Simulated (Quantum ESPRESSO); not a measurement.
Two runs for the S K edge of atom 2 in TiS2 (P-3m1). Run A: Quantum ESPRESSO XSpectra, LDA, excited-electron core hole (neutral cell), 9-atom cell with 5.9 Å between holes, 6×6×6 k points, dipole transitions, Lorentzian half width 0.4 eV. Run B differs in one choice.

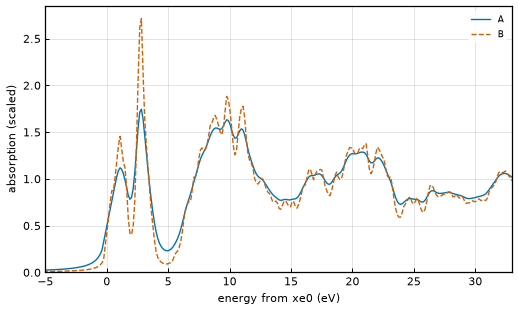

Energy from the energy zero of the input (xe0, at the border of filled and empty states); intensity scaled to a mean of 1 over the first 20 eV.

The database entry behind the starting cell is an old determination (1949), so it need not match the best structure at ambient conditions.

What was changed?
a) the broadening
b) the k mesh of the spectrum
c) the radius of the reconstruction
d) the plane-wave cutoff

(a): run B changes the broadening from Lorentzian half width 0.4 eV to Lorentzian half width 0.15 eV. Against the first run the r.m.s. difference is 15 %. The highest intensity below 16 eV goes from 2.8 eV (1.74) to 2.8 eV (2.71). Other settings could leave a like mark; this is the one that was changed.

Wall times in the study that this comes from, which may hold more runs than are used here (LDA, TiS2, cutoff 52 Ry), on shared hosts:

| program | run | atoms | k-mesh | core hole | hardware | wall time |
| --- | --- | --- | --- | --- | --- | --- |
| Quantum ESPRESSO's pw.x | SCF | 3 | 9×9×5 | – | 4 MPI ranks of Intel Xeon 6975P-C (Granite Rapids) | 7 s |
| Quantum ESPRESSO's pw.x | SCF | 9 | 5×5×5 | XCH | 4 MPI ranks of Intel Xeon 6975P-C (Granite Rapids) | 45 s |
| Quantum ESPRESSO's xspectra.x | absorption spectrum | 9 | 6×6×6 | XCH | 4 MPI ranks of Intel Xeon 6975P-C (Granite Rapids) | 3.9 min |
| Quantum ESPRESSO's xspectra.x | a stored spectrum broadened anew | 9 | 6×6×6 | XCH | 1 thread of Intel Xeon 6975P-C (Granite Rapids) | 5.9 s |

Each time is that of one step. Some steps read the files of earlier runs, which need not all be listed here.

[Hosts, paths, dates, database ids (printed as entryN), source tags and the programs' standing remarks are cut or masked in the printed files.]

[Lists of maxima count a maximum above −3 eV only where it reaches 4 % of the highest in the window and stands out from its surroundings by 2 % of it (1.5 % where it reaches 55 %); shoulders and weaker maxima are passed over, and of the rest the first, up to two pre-edge ones and the few strongest are named.]

[This study's Quantum ESPRESSO runs used version 7.5.]
